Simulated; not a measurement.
**SiC: a failed or faulty run and its cure**

System: SiC (Imm2, 2 atoms in the cell).
Method of run A: DFT, LDA, plane waves, PAW, PAW set soft_1.

The structure derives from an entry of the Crystallography Open Database. Text and figures count atoms from 1; the logs count them from 0 in places.

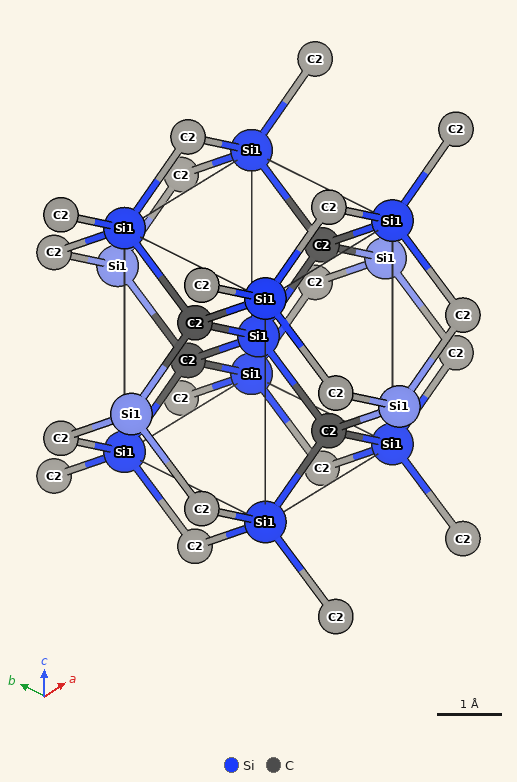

Figure 1. The structure as given in the input (ball-and-stick view of the cell 2 times as large as that of the calculation, set on its symmetry axes, seen at an oblique angle; neighbours outside the cell are drawn fainter; atoms are numbered from 1 in the order of the input). Near neighbours in the crystal (not all of them lie inside the picture): Si has 4 C at 1.79 to 1.87 Å; C has 4 Si at 1.79 to 1.87 Å.

## Input, run A
```yaml
crystal:
  lattice:
    - [0.0, 2.1103002736, 2.1103002736]
    - [2.1103002736, 0.0, 2.1103002736]
    - [2.1103002736, 2.1103002736, 0.0]
  atoms:
    - { symbol: Xx, position: [0.0047421615, -0.0047421615, 0.0047421615] }
    - { symbol: C, position: [0.7389115306, 0.7610884694, 0.7389115306] }
basis:
  ecutwfc: 520.0
kpoints:
  mp_grid: { grid: [12, 12, 12] }
hamiltonian:
  xc: lda
  pseudopotentials: { kind: paw, paw: { folder: soft_1 } }
scf:
  occupations: { method: gaussian, width: 0.05 }
  max_iter: 50
output:
  forces: true
  eigenvalues: true
  stress: true
```

Command:
```bash
dft run input.yaml --threads 1 --pin off --max-ram 2048MiB --backend cpu --events-out ev --progress --plain --runs-dir out
```

Hardware: 1 thread of Intel Xeon (Granite Rapids), 32 GiB of memory available, shared host.

## Output (run A)
```
Error: YAML parse error: error: line 7 column 17: `Xx` is not an element symbol (H … Og, case-exact)
 --> <input>:7:17
  |
5 |     - [2.1103002736, 2.1103002736, 0.0]
6 |   atoms:
7 |     - { symbol: Xx, position: [0.0047421615, -0.0047421615, 0.0047421615] }
  |                 ^ `Xx` is not an element symbol (H … Og, case-exact)
8 |     - { symbol: C, position: [0.7389115306, 0.7610884694, 0.7389115306] }
9 | basis:
  |
```

Q: What went wrong, and how is the input to be mended?

A: This input holds a deliberate fault: an unknown element (`crystal.atoms[0].symbol`). The program refused the input: “YAML parse error: error: line 7 column 17: `Xx` is not an element symbol (H … Og, case-exact) --> <input>:7:17 | 5 | - [2.1103002736, 2.1103002736, 0.0] 6 | atoms: 7 | - { symbol: Xx, position: [0.0047421615, -0.0047421615, 0.0047421615] } | ^ `Xx` is not an element symbol (H … Og, case-exact) 8 | - { symbol: C, …”

A run of the same system that converges differs from this input as follows (lines with − go, lines with + come):
```diff
-    - { symbol: Xx, position: [0.0047421615, -0.0047421615, 0.0047421615] }
+    - { symbol: Si, position: [0.0047421615, -0.0047421615, 0.0047421615] }
-  max_iter: 50
```

## Output, shortened to warnings, some set-up lines, iterations and results (run B)
```
Warning: [file] the record states the generating functional pbe (its physics header spells it `PBE`), which answers neither for hamiltonian.xc's functional nor for the lda family's — results may be inconsistent (PPs are generated against a specific XC)
Warning: [file] the record states the generating functional pbe (its physics header spells it `PBE`), which answers neither for hamiltonian.xc's functional nor for the lda family's — results may be inconsistent (PPs are generated against a specific XC)
Basis set: ecut = 520 eV, 531 PW (Γ)
Symmetry: 4 space group operations
k-points: 280 of 1728 (time reversal used)
Initial density: superposition of atomic densities (chi_scale 0.1, normalization cell, long waves kept (reshape's long-wave potential 0.00 eV rms))
[...]
SCF iter   1: F=—  HF=-853.915834 eV  |F-HF|=—  |Δ(HF+E_count)|=         —  Δρ=1.59e-1  dr2=5.48e0  ethr=3.10e-3  ⟨swp⟩=6.2  Hψ=19193  notcnv=0
SCF iter   2: F=—  HF=-852.160030 eV  |F-HF|=—  |Δ(HF+E_count)|=    1.76e0  Δρ=5.01e-2  dr2=2.80e-1  ethr=3.10e-3  ⟨swp⟩=3.0  Hψ=7776  notcnv=0
SCF iter   3: F=—  HF=-852.075882 eV  |F-HF|=—  |Δ(HF+E_count)|=   8.41e-2  Δρ=1.93e-2  dr2=3.52e-2  ethr=3.10e-3  ⟨swp⟩=2.5  Hψ=4779  notcnv=0
SCF iter   4: F=—  HF=-852.067296 eV  |F-HF|=—  |Δ(HF+E_count)|=   8.59e-3  Δρ=1.64e-3  dr2=2.39e-4  ethr=4.40e-4  ⟨swp⟩=2.0  Hψ=3375  notcnv=0
SCF iter   5: F=—  HF=-852.067349 eV  |F-HF|=—  |Δ(HF+E_count)|=   5.23e-5  Δρ=1.54e-4  dr2=1.44e-6  ethr=2.99e-6  ⟨swp⟩=2.4  Hψ=3374  notcnv=0
SCF iter   6: F=—  HF=-852.067350 eV  |F-HF|=—  |Δ(HF+E_count)|=   1.50e-6  Δρ=2.41e-5  dr2=6.64e-8  ethr=1.25e-9  ⟨swp⟩=7.0  Hψ=13230  notcnv=0
SCF iter   7: F=-852.067350 eV  HF=-852.067350 eV  |F-HF|=3.32e-10  |Δ(HF+E_count)|=   2.34e-8  Δρ=3.56e-6  dr2=1.03e-9  ethr=8.30e-10  ⟨swp⟩=2.7  Hψ=8177  notcnv=0
SCF 1 converged in 7 iterations: F = -852.067350 eV  dr2 = 1.03e-9
SCF converged after 7 iterations
Free energy (F): -852.067350 eV
Harris-Foulkes:  -852.067350 eV  (|F-HF|=3.32e-10)
Internal energy: -852.067350 eV  (E = F + TS)
E sigma→0 (E₀):  -852.067350 eV
Fermi energy:    11.257373 eV
--- Per-component energies (eV) ---
  E_band       = 34.980692
  E_kinetic    = 138.640351
  E_local      = -91.258153  (includes V_loc(G=0)·N_el)
  E_nonlocal   = 48.446219
  E_hartree    = 30.653782
  E_xc         = -106.671080
  E_vxc        = -110.965730  (∫ρ·V_xc dr)
  E_paw        = -578.085140  (= ΣΔE_a)
  E_vpaw       = -11.189456  (= ΣTr[D̂ρ^β])
  E_aug_tail   = 0.000010  (compensation charges beyond the density's cutoff)
  E_ewald      = -293.940501
  E_core_change = 0.147163  (= ΣΔE_core)
  E_smearing   = -0.000000  (= −TS)
  E_closure    = -0.000000  (closes the sum)
  Σ components = -852.067350   (vs F -852.067350, Δ=0.00e0)
--- Forces (eV/Å), atoms counted from 1 ---
  atom   1  Si    -0.00000000    -1.55446243    -0.00000000
  atom   2  C      0.00000000     1.55448808     0.00000000
  max |Σ_I F_I| component: 2.56e-5 eV/Å
--- Stress (GPa, compression-positive) ---
       21.398676       0.000000      -7.572087
       -0.000000      20.115126       0.000000
       -7.572087       0.000000      21.398676
  P = ⅓ Tr σ = 20.9708 GPa (209.708 kbar)
```

## The two runs side by side

```csv
quantity,run A,run B
outcome,refused,converged
free energy per atom (eV),–,−426.0337
gap on the mesh (eV),–,0.91
pressure (GPa),–,20.97
volume per atom (Å³),–,9.40
largest force (eV/Å),–,1.554
SCF iterations,–,7
irreducible k-points,–,280
plane waves at Γ,–,531
```

Notes on run B: Warnings of the run: the PAW datasets were made with another functional. The cell is under a pressure of 21 GPa at this level, so it is not at its equilibrium volume.
